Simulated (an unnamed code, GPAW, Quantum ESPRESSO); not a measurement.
# Angle-resolved view of monolayer PbBiIO2, part 4 of 8

Aim: the bands that angle-resolved photoemission would see on monolayer PbBiIO2, and the vacuum level. Spin–orbit coupling is left out of the bands unless a step names it.

unnamed code, Quantum ESPRESSO 7.5 and GPAW 26.7.0; DFT, LDA, plane-wave PAW, default files, scalar-relativistic (the session's first sound run).

So far, gap on the k-mesh (eV): step 2 (the crystal that the slab is cut from) 1.67.

## 5. Quantum ESPRESSO: self-consistent run

This step: DFT, LDA, plane waves, JTH PAW datasets, scalar-relativistic (Quantum ESPRESSO 7.5).

The main run's cell is run in Quantum ESPRESSO, with other potentials, to see which digits hang on the program.

Input file scf.in:

```
&control
  calculation = 'scf'
  prefix = 'pes'
  outdir = './tmp'
  pseudo_dir = './pp'
  tprnfor = .true.
  tefield = .true.
  dipfield = .true.
/
&system
  ibrav = 0
  nat = 5
  ntyp = 4
  ecutwfc = 45.0
  ecutrho = 360.0
  occupations = 'smearing'
  nbnd = 32
  smearing = 'fd'
  degauss = 0.00147
  edir = 3
  emaxpos = 0.98
  eopreg = 0.04
  eamp = 0.0
/
&electrons
  conv_thr = 3e-08
  mixing_beta = 0.3
  electron_maxstep = 120
  mixing_mode = 'local-TF'
/
ATOMIC_SPECIES
I 126.9045 I.LDA_PW-JTH.UPF
Bi 208.9804 Bi.LDA_PW-JTH.UPF
O 15.9990 O.LDA_PW-JTH.UPF
Pb 207.2000 Pb.LDA_PW-JTH.UPF
CELL_PARAMETERS angstrom
 4.073462000 0.000000000 0.000000000
 0.000000000 4.073462000 0.000000000
 0.000000000 0.000000000 19.633947315
ATOMIC_POSITIONS crystal
I 0.500000000 0.500000000 0.597626923
Bi 0.000000000 0.000000000 0.511233312
O 0.500000000 0.000000000 0.451343479
O 0.000000000 0.500000000 0.451343479
Pb 0.500000000 0.500000000 0.394910829
K_POINTS automatic
6 6 1 0 0 0
```

The run is started by

```bash
$ OMP_NUM_THREADS=1 mpirun -n 4 pw.x -nk 4 -in scf.in > scf.out
```

Output:

```text
Program PWSCF v.7.5 starts

     This program is part of the open-source Quantum ESPRESSO suite
     for quantum simulation of materials; please cite
         "P. Giannozzi et al., J. Phys.:Condens. Matter 21 395502 (2009);
         "P. Giannozzi et al., J. Phys.:Condens. Matter 29 465901 (2017);
         "P. Giannozzi et al., J. Chem. Phys. 152 154105 (2020);
          URL
     in publications or presentations arising from this work. More details at

     Parallel version (MPI & OpenMP), running on       4 processor cores
     Number of MPI processes:                 4
     Threads/MPI process:                     1

     MPI processes distributed on     1 nodes
     151288 MiB available memory on the printing compute node when the environment starts

     Current dimensions of program PWSCF are:
     Max number of different atomic species (ntypx) = 10
     Max number of k-points (npk) =  40000
     Max angular momentum in pseudopotentials (lmaxx) =  4
     Presently no symmetry can be used with electric field

     file I.LDA_PW-JTH.UPF: wavefunction(s)  0S 0P renormalized
     file Bi.LDA_PW-JTH.UPF: wavefunction(s)  6S 0S 6P 0P 5D 0D renormalized
     file O.LDA_PW-JTH.UPF: wavefunction(s)  0S 2P 0P renormalized
     file Pb.LDA_PW-JTH.UPF: wavefunction(s)  0S 6P 0P 5D 0D renormalized

     K-points division:     npool     =       4
     Subspace diagonalization in iterative solution of the eigenvalue problem:
     a serial algorithm will be used

     G-vector sticks info
     --------------------
     sticks:   dense  smooth     PW     G-vecs:    dense   smooth      PW
     Sum        1693     853    241               253453    89763   14287

     Using Slab Decomposition

     bravais-lattice index     =            0
     lattice parameter (alat)  =       7.6977  a.u.
     unit-cell volume          =    2198.5258 (a.u.)^3
     number of atoms/cell      =            5
     number of atomic types    =            4
     number of electrons       =        48.00
     number of Kohn-Sham states=           32
     kinetic-energy cutoff     =      45.0000  Ry
     charge density cutoff     =     360.0000  Ry
     scf convergence threshold =      3.0E-08
     mixing beta               =       0.3000
     number of iterations used =            8  local-TF  mixing
     Exchange-correlation= SLA PW NOGX NOGC
                           (   1   4   0   0   0   0   0)

     celldm(1)=   7.697728  celldm(2)=   0.000000  celldm(3)=   0.000000
     celldm(4)=   0.000000  celldm(5)=   0.000000  celldm(6)=   0.000000

     crystal axes: (cart. coord. in units of alat)
               a(1) = (   1.000000   0.000000   0.000000 )
               a(2) = (   0.000000   1.000000   0.000000 )
               a(3) = (   0.000000   0.000000   4.819966 )

     reciprocal axes: (cart. coord. in units 2 pi/alat)
               b(1) = (  1.000000  0.000000  0.000000 )
               b(2) = (  0.000000  1.000000  0.000000 )
               b(3) = (  0.000000  0.000000  0.207470 )

     PseudoPot. # 1 for I  read from file:
     ./pp/I.LDA_PW-JTH.UPF
     Pseudo is Projector augmented-wave + core cor, Zval =  7.0
     Generated using ATOMPAW code
     Shape of augmentation charge: SINC**2
     Using radial grid of 1095 points,  4 beta functions with:
                l(1) =   0
                l(2) =   0
                l(3) =   1
                l(4) =   1
     Q(r) pseudized with 0 coefficients

     PseudoPot. # 2 for Bi read from file:
     ./pp/Bi.LDA_PW-JTH.UPF
     Pseudo is Projector augmented-wave + core cor, Zval = 15.0
     Generated using ATOMPAW code
     Shape of augmentation charge: BESSEL
     Using radial grid of 1131 points,  6 beta functions with:
                l(1) =   0
                l(2) =   0
                l(3) =   1
                l(4) =   1
                l(5) =   2
                l(6) =   2
     Q(r) pseudized with 0 coefficients

     PseudoPot. # 3 for O  read from file:
     ./pp/O.LDA_PW-JTH.UPF
     Pseudo is Projector augmented-wave + core cor, Zval =  6.0
     Generated using ATOMPAW code
     Shape of augmentation charge: SINC**2
     Using radial grid of  943 points,  4 beta functions with:
                l(1) =   0
                l(2) =   0
                l(3) =   1
                l(4) =   1
     Q(r) pseudized with 0 coefficients

     PseudoPot. # 4 for Pb read from file:
     ./pp/Pb.LDA_PW-JTH.UPF
     Pseudo is Projector augmented-wave + core cor, Zval = 14.0
     Generated using ATOMPAW code
     Shape of augmentation charge: BESSEL
     Using radial grid of 1130 points,  6 beta functions with:
                l(1) =   0
                l(2) =   0
                l(3) =   1
                l(4) =   1
                l(5) =   2
                l(6) =   2
     Q(r) pseudized with 0 coefficients

     atomic species   valence    mass     pseudopotential
     I                 7.00   126.90450     I ( 1.00)
     Bi               15.00   208.98040     Bi( 1.00)
     O                 6.00    15.99900     O ( 1.00)
     Pb               14.00   207.20000     Pb( 1.00)

     No symmetry found

   Cartesian axes

     site n.     atom                  positions (alat units)
         1        I      tau(   1) = (   0.5000000   0.5000000   2.8805413  )
         2        Bi     tau(   2) = (   0.0000000   0.0000000   2.4641271  )
         3        O      tau(   3) = (   0.5000000   0.0000000   2.1754601  )
         4        O      tau(   4) = (   0.0000000   0.5000000   2.1754601  )
         5        Pb     tau(   5) = (   0.5000000   0.5000000   1.9034567  )

     number of k points=    20  Fermi-Dirac smearing, width (Ry)=  0.0015
                       cart. coord. in units 2pi/alat
        k(    1) = (   0.0000000   0.0000000   0.0000000), wk =   0.0555556
        k(    2) = (   0.0000000   0.1666667   0.0000000), wk =   0.1111111
        k(    3) = (   0.0000000   0.3333333   0.0000000), wk =   0.1111111
        k(    4) = (   0.0000000  -0.5000000   0.0000000), wk =   0.0555556
        k(    5) = (   0.1666667   0.0000000   0.0000000), wk =   0.1111111
        k(    6) = (   0.1666667   0.1666667   0.0000000), wk =   0.1111111
        k(    7) = (   0.1666667   0.3333333   0.0000000), wk =   0.1111111
        k(    8) = (   0.1666667  -0.5000000   0.0000000), wk =   0.1111111
        k(    9) = (   0.1666667  -0.3333333   0.0000000), wk =   0.1111111
        k(   10) = (   0.1666667  -0.1666667   0.0000000), wk =   0.1111111
        k(   11) = (   0.3333333   0.0000000   0.0000000), wk =   0.1111111
[...]
Dipole field         -0.0022 Ry au,

        Potential amp.        0.1566 Ry
        Total length         35.6187 bohr

     total energy              =   -2180.60677730 Ry
     estimated scf accuracy    <       0.00000056 Ry

     iteration # 20     ecut=    45.00 Ry     beta= 0.30
     Davidson diagonalization with overlap
     ethr =  1.16E-09,  avg # of iterations =  2.0

     negative rho (up, down):  5.020E-03 0.000E+00

     Adding external electric field

     Computed dipole along edir(3) :
        Dipole               -0.3844 Ry au,         -0.9771 Debye
        Dipole field         -0.0022 Ry au,

        Potential amp.        0.1565 Ry
        Total length         35.6187 bohr

     total energy              =   -2180.60677737 Ry
     estimated scf accuracy    <       0.00000013 Ry

     iteration # 21     ecut=    45.00 Ry     beta= 0.30
     Davidson diagonalization with overlap
     ethr =  2.79E-10,  avg # of iterations =  4.0

     negative rho (up, down):  5.015E-03 0.000E+00

     Adding external electric field

     Computed dipole along edir(3) :
        Dipole               -0.3840 Ry au,         -0.9761 Debye
        Dipole field         -0.0022 Ry au,

        Potential amp.        0.1564 Ry
        Total length         35.6187 bohr

     total energy              =   -2180.60677739 Ry
     estimated scf accuracy    <       0.00000006 Ry

     iteration # 22     ecut=    45.00 Ry     beta= 0.30
     Davidson diagonalization with overlap
     ethr =  1.34E-10,  avg # of iterations =  1.4

     negative rho (up, down):  5.006E-03 0.000E+00

     Adding external electric field

     Computed dipole along edir(3) :
        Dipole               -0.3835 Ry au,         -0.9747 Debye
        Dipole field         -0.0022 Ry au,

        Potential amp.        0.1561 Ry
        Total length         35.6187 bohr

     total energy              =   -2180.60677737 Ry
     estimated scf accuracy    <       0.00000004 Ry

     iteration # 23     ecut=    45.00 Ry     beta= 0.30
     Davidson diagonalization with overlap
     ethr =  8.63E-11,  avg # of iterations =  2.0

     negative rho (up, down):  4.996E-03 0.000E+00

     Adding external electric field

     Computed dipole along edir(3) :
        Dipole               -0.3840 Ry au,         -0.9761 Debye
        Dipole field         -0.0022 Ry au,

        Potential amp.        0.1564 Ry
        Total length         35.6187 bohr

     End of self-consistent calculation

          k = 0.0000 0.0000 0.0000 ( 11227 PWs)   bands (ev):

   -23.4459 -23.3831 -23.3708 -23.3708 -23.3076 -19.3802 -18.2861 -16.8371
   -16.8371 -16.7832 -16.7194 -15.7510 -13.0634 -10.0547  -7.2729  -5.8601
    -5.8601  -3.2124  -3.2124  -3.0285  -2.4272  -1.7622  -1.6976  -1.6976
     0.4416   0.8957   3.3361   3.5171   3.5171   4.7130   4.9208   5.2060

          k = 0.0000 0.1667 0.0000 ( 11215 PWs)   bands (ev):

   -23.4393 -23.3875 -23.3708 -23.3703 -23.3104 -19.2699 -18.3103 -16.8357
   -16.8117 -16.7603 -16.7265 -15.8233 -12.9355 -10.2715  -7.5390  -5.8026
    -5.7006  -3.5124  -3.3986  -3.2678  -2.4405  -1.9140  -1.7050  -1.5876
     1.2894   1.4032   2.9429   3.4533   3.5842   4.2079   5.0409   5.2602

          k = 0.0000 0.3333 0.0000 ( 11206 PWs)   bands (ev):

   -23.4361 -23.3991 -23.3695 -23.3576 -23.3159 -18.9915 -18.4128 -16.8326
   -16.7726 -16.7407 -16.6372 -16.0460 -12.6195 -10.7098  -8.1001  -5.5146
    -5.2645  -4.3265  -3.8889  -3.6684  -2.4333  -1.7693  -1.6504  -1.3367
     1.9896   2.4999   2.9077   2.9927   3.1737   4.3917   5.4777   5.7315

          k = 0.0000-0.5000 0.0000 ( 11212 PWs)   bands (ev):

   -23.4407 -23.4012 -23.3691 -23.3484 -23.3186 -18.7383 -18.5756 -16.8310
   -16.7603 -16.7480 -16.4173 -16.3161 -12.4047 -10.9568  -8.3893  -5.1080
    -4.9308  -4.8134  -4.3675  -3.8358  -2.2975  -1.7587  -1.7316  -1.1907
     1.8472   2.8569   2.9568   3.2111   3.2844   5.3434   5.4951   5.5711

          k = 0.1667 0.0000 0.0000 ( 11215 PWs)   bands (ev):

[...]
k = 0.1667 0.1667 0.0000 ( 11191 PWs)   bands (ev):

[...]
k = 0.1667 0.3333 0.0000 ( 11190 PWs)   bands (ev):

[...]
k = 0.1667-0.5000 0.0000 ( 11192 PWs)   bands (ev):

[...]
k = 0.1667-0.3333 0.0000 ( 11190 PWs)   bands (ev):

[...]
k = 0.1667-0.1667 0.0000 ( 11191 PWs)   bands (ev):

[...]
k = 0.3333 0.0000 0.0000 ( 11206 PWs)   bands (ev):

[...]
k = 0.3333 0.1667 0.0000 ( 11190 PWs)   bands (ev):

[...]
k = 0.3333 0.3333 0.0000 ( 11208 PWs)   bands (ev):

[...]
k = 0.3333-0.5000 0.0000 ( 11244 PWs)   bands (ev):

[...]
k = 0.3333-0.3333 0.0000 ( 11208 PWs)   bands (ev):

[...]
k = 0.3333-0.1667 0.0000 ( 11190 PWs)   bands (ev):

[...]
k =-0.5000 0.0000 0.0000 ( 11212 PWs)   bands (ev):

[...]
k =-0.5000 0.1667 0.0000 ( 11192 PWs)   bands (ev):

[...]
k =-0.5000 0.3333 0.0000 ( 11244 PWs)   bands (ev):

   -23.4379 -23.4265 -23.3608 -23.3293 -23.3167 -18.5593 -18.5125 -16.7908
   -16.7810 -16.7497 -16.2850 -16.2683 -12.1894 -11.4995  -9.2573  -5.6824
    -5.2766  -3.9815  -3.3051  -3.0894  -2.7060  -2.6640  -2.3197  -1.7472
     1.5081   2.3841   2.8903   4.0024   4.0398   4.5485   5.6397   6.2759

          k =-0.5000-0.5000 0.0000 ( 11232 PWs)   bands (ev):

   -23.4370 -23.4370 -23.3581 -23.3328 -23.3039 -18.4956 -18.4955 -16.7926
   -16.7585 -16.7465 -16.2491 -16.2491 -12.1129 -11.6974  -9.5249  -5.3242
    -5.3241  -4.4632  -3.0716  -3.0715  -3.0213  -2.6109  -2.3511  -1.5797
     1.7852   1.7852   2.9523   3.9694   3.9694   4.7992   4.9581   7.3067

     the Fermi energy is    -0.2815 ev

!    total energy              =   -2180.60677736 Ry
     total all-electron energy =     -2180.606777 Ry
     estimated scf accuracy    <       0.00000002 Ry
     smearing contrib. (-TS)   =       0.00000000 Ry
     internal energy E=F+TS    =   -2180.60677736 Ry

     The total energy is F=E-TS. E is the sum of the following terms:
     one-electron contribution =   -1805.97781015 Ry
     hartree contribution      =     936.58504485 Ry
     xc contribution           =     -56.38079230 Ry
     ewald contribution        =     601.62499123 Ry
     electric field correction =       0.00084297 Ry
     one-center paw contrib.   =   -1856.45905397 Ry

     convergence has been achieved in  23 iterations

     negative rho (up, down):  4.996E-03 0.000E+00

     Forces acting on atoms (cartesian axes, Ry/au):

     atom    1 type  1   force =    -0.00000484   -0.00000653    0.00409801
     atom    2 type  2   force =     0.00001625    0.00002963   -0.00111567
     atom    3 type  3   force =    -0.00000463   -0.00000473    0.00054883
     atom    4 type  3   force =    -0.00000417   -0.00000773    0.00055046
     atom    5 type  4   force =    -0.00000260   -0.00001064   -0.00408163

     Total force =     0.005942     Total SCF correction =     0.000484

     XML data file, charge density, pseudopotentials, collected wavefunctions

     Called by init_run:

     Called by electrons:

     Called by c_bands:

     Called by *egterg:

     Called by h_psi:

     General routines

     Parallel routines

=------------------------------------------------------------------------------=
   JOB DONE.
=------------------------------------------------------------------------------=
```

This step gave:

```yaml
free_energy: -29668.6666 eV
fermi_energy: -0.2815 eV
gap_on_the_k_mesh: 1.632 eV
```

## 6. Quantum ESPRESSO: planar potential

pp.x writes the bare plus Hartree potential and average.x takes its planar mean, whose flat part in the vacuum is the vacuum level.

Input file pp.in:

```
&inputpp
  prefix = 'pes'
  outdir = './tmp'
  filplot = 'v.dat'
  plot_num = 11
/
```

Input file average.in:

```
1
v.dat
1.0
400
3
3.779
```

The run is started by

```bash
$ OMP_NUM_THREADS=1 pp.x -in pp.in > pp.out
$ OMP_NUM_THREADS=1 average.x < average.in > average.out
```

Output:

```text
[banner, memory and clock lines left out]
Program POST-PROC v.7.5 starts

          URL

     ./tmp/pes.save/
     file I.LDA_PW-JTH.UPF: wavefunction(s)  0S 0P renormalized
     file Bi.LDA_PW-JTH.UPF: wavefunction(s)  6S 0S 6P 0P 5D 0D renormalized
     file O.LDA_PW-JTH.UPF: wavefunction(s)  0S 2P 0P renormalized
     file Pb.LDA_PW-JTH.UPF: wavefunction(s)  0S 6P 0P 5D 0D renormalized

     IMPORTANT: XC functional enforced from input :
     Exchange-correlation= PW
                           (   1   4   0   0   0   0   0)
     Any further DFT definition will be discarded
     Please, verify this is what you really want

     G-vector sticks info

     negative rho (up, down):  4.996E-03 0.000E+00

     Adding external electric field

     Computed dipole along edir(3) :
        Dipole               -0.3840 Ry au,         -0.9761 Debye
        Dipole field         -0.0022 Ry au,

        Potential amp.        0.1564 Ry
        Total length         35.6187 bohr

     Calling punch_plot, plot_num =  11

     Adding external electric field

     Computed dipole along edir(3) :
        Dipole               -0.3840 Ry au,         -0.9761 Debye
        Dipole field         -0.0022 Ry au,

        Potential amp.        0.1564 Ry
        Total length         35.6187 bohr

     Writing data to file  v.dat
     Message from routine chdens:
     namelist plot not found or invalid, exiting
```

This step gave:

| Quantity | Value |
| --- | --- |
| ionisation potential, upper face | 6.696 eV |
| upper vacuum level less the lowest empty level (Kohn–Sham affinity) | 5.064 eV |
| ionisation potential, lower face | 4.480 eV |

The planar mean, electrostatic potential oscillates, so the rows of the table below give means over windows of 1 Å about each position, cut where the curve ends. Its maxima inside the range that stand out by 2 % of the span (Å: eV): 8.3: -5.18, 9.4: -4.81, 11.8: 9.03, 19.1: 6.70. Its minima: 7.8: -7.98, 8.8: -7.48, 10.1: -9.19, 12.6: 3.49.

From the valence-band maximum. Table of planar mean, electrostatic potential by z; means over each step:

| z (Å) | planar mean, electrostatic potential (eV) |
| --- | --- |
| 0 | 4.92 |
| 1 | 4.48 |
| 2 | 4.48 |
| 3 | 4.48 |
| 4 | 4.48 |
| 5 | 4.45 |
| 6 | 4.02 |
| 7 | -1.20 |
| 8 | -6.69 |
| 9 | -6.22 |
| 10 | -7.81 |
| 11 | 0.125 |
| 12 | 7.00 |
| 13 | 5.21 |
| 14 | 6.61 |
| 15 | 6.69 |
| 16 | 6.70 |
| 17 | 6.70 |
| 18 | 6.70 |
| 19 | 6.60 |

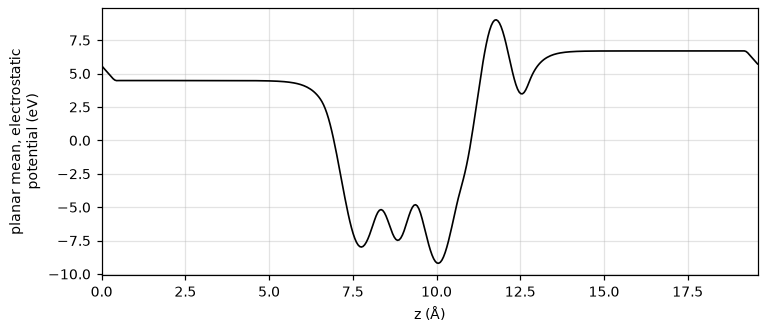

Planar mean, electrostatic potential, plotted against z.

[end of part 4 of 8]

[Logs are printed without paths, hosts, clocks, repeated set-up lines and the standing remarks that a program may print on its own settings, such as how far it seeks lower states.]

[Hosts, paths, dates, database ids (printed as entryN), source tags and the programs' standing remarks are cut or masked in the printed files.]

[Maps of the electrostatic potential energy from the unnamed code leave out the sawtooth potential of an applied field or a dipole correction, so their vacuum need not be flat; work functions include it.]
